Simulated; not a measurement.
**Run report: InP, single-point calculation**

The run: single-point calculation of InP (8 atoms in the cell). Method and program: DFT LDA, scalar-relativistic, plane waves, PAW, PAW set soft_1, no spin polarisation.

The structure derives from a Materials Project entry. Figures and captions count atoms from 1; the log counts them from 0 in places.

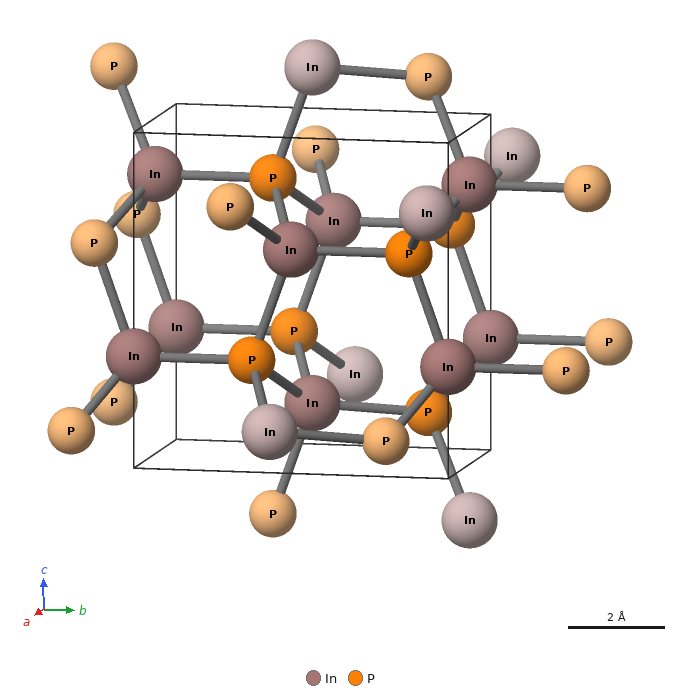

*The structure as given in the input (ball-and-stick view of the cell of the calculation, seen slightly off an axis; neighbours outside the cell are drawn fainter). An atom can appear more than once, as a periodic image.*

Near neighbours in the periodic cell (some may lie outside the picture): In has 4 P at 2.50 to 2.59 Å; In has 3 P at 2.11 to 2.53 Å; P has 3 In at 2.11 to 2.59 Å; P has 4 In at 2.52 to 2.53 Å.

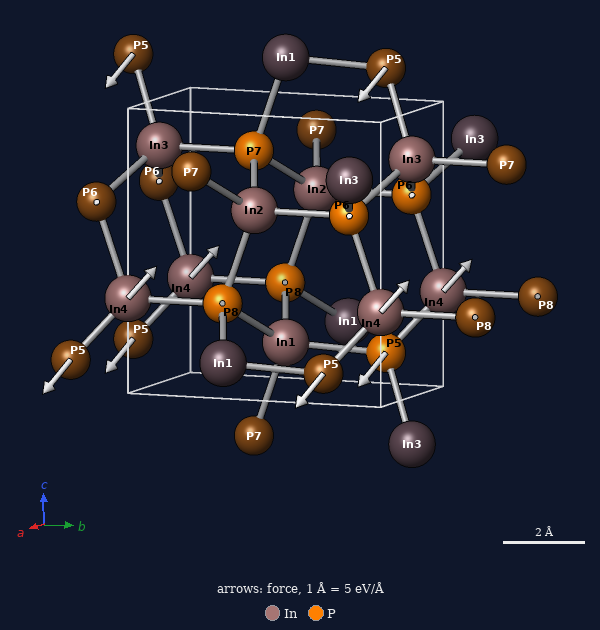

*Forces on the atoms as white arrows (ball-and-stick view of the cell of the calculation, seen slightly off an axis; neighbours outside the cell are drawn fainter; atoms are numbered from 1 in the order of the input); the smallest are left out.*

The largest act on P5 (5.90 eV/Å); In4 (5.51 eV/Å). The geometry is not a stationary point of this energy.

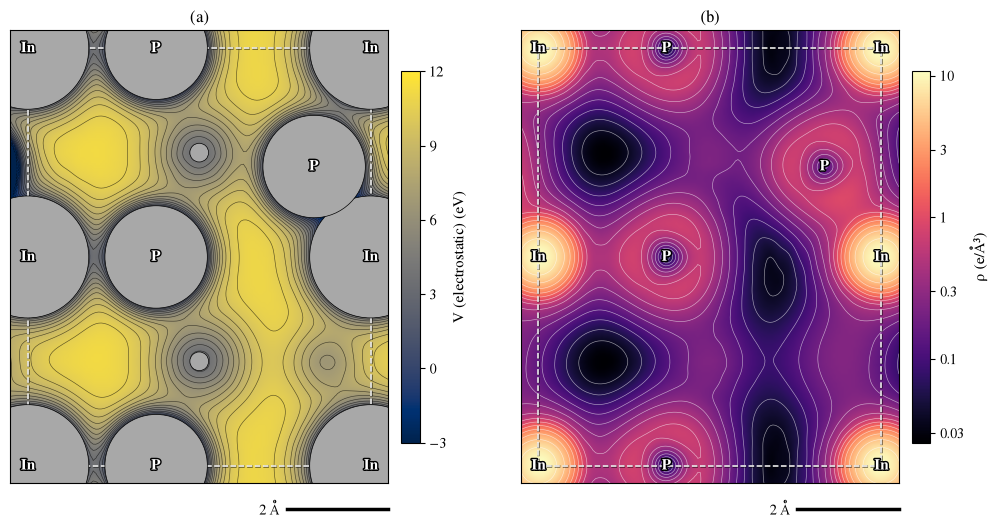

*(a) electrostatic potential (local pseudopotential plus Hartree) felt by an electron; (b) valence pseudo-density on the (101) plane of the conventional cell. Grey discs, where drawn, cover atomic cores.*

The section cuts through In and P sites. In–P (2.11 Å): ρ at the midpoint is about 0.86 e/Å³. Away from the nuclei the density in this plane falls to 0.03 e/Å³ at its lowest. Outside the cores the potential energy rises away from the atoms and is highest about 2.3 Å from the nearest atoms; outside the discs it spans about 14 eV, and its zero is arbitrary. In a PAW calculation such maps are meaningful between the atoms, not at the nuclei.

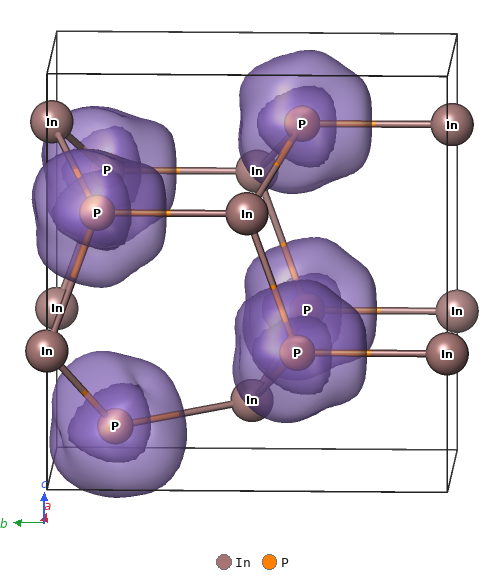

*Isosurface of the electron localisation function at 0.7 (purple), seen at an oblique angle. Only the valence region is drawn (cores and ρ < 0.01 e/Å³ removed). Sticks mark near contacts. The outline is the cell set on symmetry axes.*

Profiles from the grid: In–P (2.11 Å): the ELF is about 0.50 at the midpoint.

The input that produced these results follows, with the program's output.

### Input
```yaml
crystal:
  lattice:
    - [2.0554700792, 3.5601786105, 0.0]
    - [0.0, 0.0, 6.7543678527]
    - [6.1664102374, -3.5601786106, 0.0]
  atoms:
    - { symbol: In, position: [0.5, 0.5003281229, 0.1666666667] }
    - { symbol: In, position: [0.0, 0.5003281229, 0.6666666667] }
    - { symbol: In, position: [0.5, 0.0003281229, 0.8333333333] }
    - { symbol: In, position: [1.0, 0.0003281229, 0.3333333333] }
    - { symbol: P, position: [0.2509374166, 0.8354390057, 0.128136551] }
    - { symbol: P, position: [0.0, 0.8746728771, 0.6666666667] }
    - { symbol: P, position: [0.5, 0.3746728771, 0.8333333333] }
    - { symbol: P, position: [1.0, 0.3746728771, 0.3333333333] }
basis:
  ecutwfc: 420
kpoints:
  mp_grid: { grid: [8, 4, 4] }
hamiltonian:
  xc: lda
  pseudopotentials: { kind: paw, paw: { folder: soft_1 } }
scf:
  occupations: { method: gaussian, width: 0.05 }
output:
  forces: true
  stress: true
  eigenvalues: true
  write_density: true
  write_potential: true
  elf: true
  volumetric_format: npy
```

Launched with:
```bash
dft run input.yaml --threads 4 --pin off --max-ram 8192MiB --backend cpu --events-out ev --progress --plain --runs-dir out
```

### Log
```
Warning: [file] the record states the generating functional pbe (its physics header spells it `PBE`), which answers neither for hamiltonian.xc's functional nor for the lda family's — results may be inconsistent (PPs are generated against a specific XC)
Warning: [file] the record states the generating functional pbe (its physics header spells it `PBE`), which answers neither for hamiltonian.xc's functional nor for the lda family's — results may be inconsistent (PPs are generated against a specific XC)
Engine: dft, x86_64-unknown-linux-gnu
Pseudopotentials: kind: paw
Pseudopotential: In, paw, valence charge 13, recommended cutoff 420 eV (normal), [file]
Pseudopotential: P, paw, valence charge 5, recommended cutoff 420 eV (normal), [file]
Functional definition: SPW92
  exchange = slater_x
  correlation = pw_c
Crystal: 8 atoms, lattice volume = 197.710 Å³
Basis set: ecut = 420 eV, 3853 PW (Γ)
Bands: 44, of which v1, the nominal top of the filled ones, is band 36 counted from 1 (35 counted from 0)
Symmetry: 1 space group operations
Space group: P1 (ITA 1), of the structure as read, at distance tolerance 5.8e-5 Å
k-points: 68 of 128 (time reversal used)
Non-local potential: In, projectors of the file, l = 0: 2, l = 1: 2, l = 2: 2, l = 3: 1
Non-local potential: P, projectors of the file, l = 0: 2, l = 1: 2, l = 2: 1
PAW form: soft (Blöchl's): semilocal exchange-correlation on the pseudo side does not see the compensation charge
PAW frozen core: In, regenerated for the run's functional, and the local potential with it (the file was generated under x = pbe(κ = 0.804, μ = 0.2195149727645171), c = pbe(β = 0.06672455060314922))
PAW frozen core: P, regenerated for the run's functional, and the local potential with it (the file was generated under x = pbe(κ = 0.804, μ = 0.2195149727645171), c = pbe(β = 0.06672455060314922))
PAW one-centre angular grid: In, 590 points (default); XC on 64 Gauss nodes
PAW one-centre angular grid: P, 110 points (default); XC on 64 Gauss nodes
Initial density: superposition of atomic densities (chi_scale 0.1, normalization cell, long waves kept (reshape's long-wave potential 0.01 eV rms))
Initial wavefunctions: pseudopotential atomic-orbital guess
Functional: x = slater, c = lda
SCF iter   1: F=—  HF=-24733.586764 eV  |F-HF|=—  |Δ(HF+E_count)|=         —  Δρ=3.50e-2  dr2=3.94e0  ethr=3.10e-3  ⟨swp⟩=9.8  Hψ=15646  notcnv=0  defer=2
preconditioner: auto → Resta (q_TF=auto, 2.306 Å⁻¹)  ε∞=4.0  [insulator: Δε(μ)=0.671 eV  Ē_g=12.905 eV  σ=0.050 eV  W_gap=1.00  n_scr=38 (ndim 8)  ℏωp=22.4 eV  f_vac=0.000  D(μ)=0.00/eV (n_scr^D=0)  ε∞_Penn≈4.0]
SCF iter   2: F=—  HF=-24732.499032 eV  |F-HF|=—  |Δ(HF+E_count)|=    1.09e0  Δρ=1.71e-2  dr2=6.05e-1  ethr=3.10e-3  ⟨swp⟩=3.0  Hψ=6645  notcnv=0  defer=212
SCF iter   3: F=—  HF=-24732.358099 eV  |F-HF|=—  |Δ(HF+E_count)|=   1.41e-1  Δρ=4.97e-3  dr2=5.35e-2  ethr=8.41e-4  ⟨swp⟩=2.1  Hψ=3883  notcnv=0  defer=212
SCF iter   4: F=—  HF=-24732.347188 eV  |F-HF|=—  |Δ(HF+E_count)|=   1.09e-2  Δρ=8.92e-4  dr2=3.10e-3  ethr=7.42e-5  ⟨swp⟩=2.5  Hψ=4750  notcnv=0  defer=212
SCF iter   5: F=—  HF=-24732.347226 eV  |F-HF|=—  |Δ(HF+E_count)|=   3.83e-5  Δρ=4.02e-4  dr2=5.32e-4  ethr=4.31e-6  ⟨swp⟩=2.0  Hψ=5228  notcnv=0  defer=212
SCF iter   6: F=—  HF=-24732.347322 eV  |F-HF|=—  |Δ(HF+E_count)|=   9.60e-5  Δρ=1.56e-4  dr2=9.25e-5  ethr=7.39e-7  ⟨swp⟩=3.5  Hψ=5775  notcnv=0  defer=212
SCF iter   7: F=—  HF=-24732.347303 eV  |F-HF|=—  |Δ(HF+E_count)|=   1.91e-5  Δρ=3.42e-5  dr2=2.35e-6  ethr=1.28e-7  ⟨swp⟩=2.0  Hψ=4894  notcnv=0  defer=212
SCF iter   8: F=—  HF=-24732.347304 eV  |F-HF|=—  |Δ(HF+E_count)|=   1.46e-6  Δρ=7.56e-6  dr2=3.18e-7  ethr=3.27e-9  ⟨swp⟩=3.0  Hψ=6129  notcnv=0  defer=212
SCF iter   9: F=-24732.347304 eV  HF=-24732.347304 eV  |F-HF|=1.80e-8  |Δ(HF+E_count)|=   2.95e-9  Δρ=2.62e-6  dr2=2.88e-8  ethr=1.39e-10  ⟨swp⟩=21.7  Hψ=25954  notcnv=0
SCF 1 converged in 9 iterations: F = -24732.347304 eV  dr2 = 2.88e-8
  greatest PAW one-centre occupation: 0.982 electrons in one spin orbital (limit 2), on the In atom at site 3 (counted from 0), in its partial waves of l = 2
SCF converged after 9 iterations
Free energy (F): -24732.347304 eV
Harris-Foulkes:  -24732.347304 eV  (|F-HF|=1.80e-8)
Internal energy: -24732.347304 eV  (E = F + TS)
E sigma→0 (E₀):  -24732.347304 eV
Fermi energy:    7.463969 eV
--- Per-component energies (eV) ---
  E_band       = -216.867408
  E_kinetic    = 1158.600015
  E_local      = -5325.499235  (includes V_loc(G=0)·N_el)
  E_nonlocal   = 1456.820593
  E_hartree    = 2125.771696
  E_xc         = -857.425055
  E_vxc        = -608.055050  (∫ρ·V_xc dr)
  E_paw        = -18396.228767  (= ΣΔE_a)
  E_vpaw       = -1150.279473  (= ΣTr[D̂ρ^β])
  E_aug_tail   = 0.000331  (compensation charges beyond the density's cutoff)
  E_ewald      = -4895.994427
  E_core_change = 1.607545  (= ΣΔE_core)
  E_smearing   = -0.000000  (= −TS)
  E_closure    = 0.000000  (closes the sum)
  Σ components = -24732.347304   (vs F -24732.347304, Δ=0.00e0)
--- Forces (eV/Å), atoms counted from 1 ---
  atom   1  In     0.00541856     0.01808989    -0.03453129
  atom   2  In     0.05119574    -0.07293689    -0.01542052
  atom   3  In     0.28340590    -0.25957069    -0.01815879
  atom   4  In     2.05182442    -4.26509649     2.82861501
  atom   5  P     -1.79005663     5.07412580    -2.41409169
  atom   6  P     -0.53079752    -0.22806050     0.01140178
  atom   7  P      0.04092364     0.08147043    -0.07599882
  atom   8  P     -0.11191305    -0.34802352    -0.28181662
  max |Σ_I F_I| component: 1.98e-6 eV/Å
--- Stress (GPa, compression-positive) ---
        1.019414      -3.084048       1.684668
       -3.084048       4.815726      -3.812839
        1.684668      -3.812839       2.329657
  P = ⅓ Tr σ = 2.7216 GPa (27.216 kbar)
--- Band table (eV; the first three rows and the last of 68) ---
  k-point 0: bands = ["-8.0511", "-7.6052", "-7.5277", "-7.4204", "-7.3677", "-7.3474", "-7.2960", "-7.2887", "-7.2419", "-7.2286", "-7.2199", "-7.2021", "-7.1742", "-7.1478", "-7.1326", "-7.1078", "-7.1019", "-7.0924", "-7.0843", "-7.0607", "-4.6550", "-2.9793", "-2.8043", "-2.1972", "0.8926", "1.0264", "1.8998", "3.3296", "4.6096", "4.8634", "5.7295", "5.9525", "6.5444", "6.6337", "6.9258", "7.2929", "7.6350", "8.2194", "9.1361", "9.6563", "10.6122", "10.8233", "11.0243", "11.2066"]
  k-point 1: bands = ["-8.0497", "-7.6027", "-7.5237", "-7.4131", "-7.3709", "-7.3459", "-7.2951", "-7.2912", "-7.2425", "-7.2263", "-7.2199", "-7.2021", "-7.1775", "-7.1521", "-7.1293", "-7.1092", "-7.1029", "-7.0968", "-7.0871", "-7.0624", "-4.4983", "-3.3826", "-2.7509", "-2.1578", "0.9486", "1.1268", "2.6058", "3.1446", "4.7277", "4.9606", "5.2745", "5.5797", "5.9653", "6.4826", "6.6011", "6.8919", "8.5160", "8.8688", "9.1980", "9.6118", "10.6127", "10.8310", "11.1347", "11.3092"]
  k-point 2: bands = ["-8.0484", "-7.6003", "-7.5197", "-7.4013", "-7.3787", "-7.3441", "-7.2955", "-7.2937", "-7.2424", "-7.2263", "-7.2172", "-7.1957", "-7.1871", "-7.1560", "-7.1251", "-7.1095", "-7.1066", "-7.1010", "-7.0900", "-7.0639", "-4.1160", "-3.9642", "-2.4976", "-2.3819", "1.0808", "1.2816", "3.3387", "3.6861", "4.0323", "4.1202", "5.1810", "5.5029", "6.0199", "6.1389", "6.4486", "6.8717", "8.8585", "8.9587", "9.2398", "9.7314", "10.7246", "11.0589", "11.2927", "11.4486"]
  k-point 67: bands = ["-8.0699", "-7.6149", "-7.5059", "-7.4368", "-7.4176", "-7.3594", "-7.3239", "-7.2925", "-7.2414", "-7.1959", "-7.1864", "-7.1802", "-7.1585", "-7.1472", "-7.1222", "-7.1059", "-7.0981", "-7.0797", "-7.0741", "-7.0613", "-2.7303", "-2.6583", "-2.6269", "-2.5295", "0.7419", "1.0147", "1.1891", "2.3901", "4.5222", "4.6867", "4.8697", "5.0879", "5.1493", "5.2363", "5.5069", "5.6742", "8.0537", "8.6029", "8.9469", "9.1929", "9.6943", "9.9327", "10.1559", "11.3428"]
```

### Key numbers

```csv
quantity,value
outcome,converged
space group (tolerance 0.01 Å),P1 (1)
electrons treated,72
free energy,−24732.3473 eV
Fermi energy,7.464 eV
gap on the k-point mesh,0.34 eV
pressure,2.72 GPa
largest force (length of the vector),5.897 eV/Å
hardware,"4 threads of Intel Xeon @ 2.50GHz (Skylake/Cascade Lake), 12 GiB of memory available, shared host"
wall time,20 s (CPU time 78 s)
peak memory,0.79 GiB
```

The program warns: the PAW datasets were made with another functional.
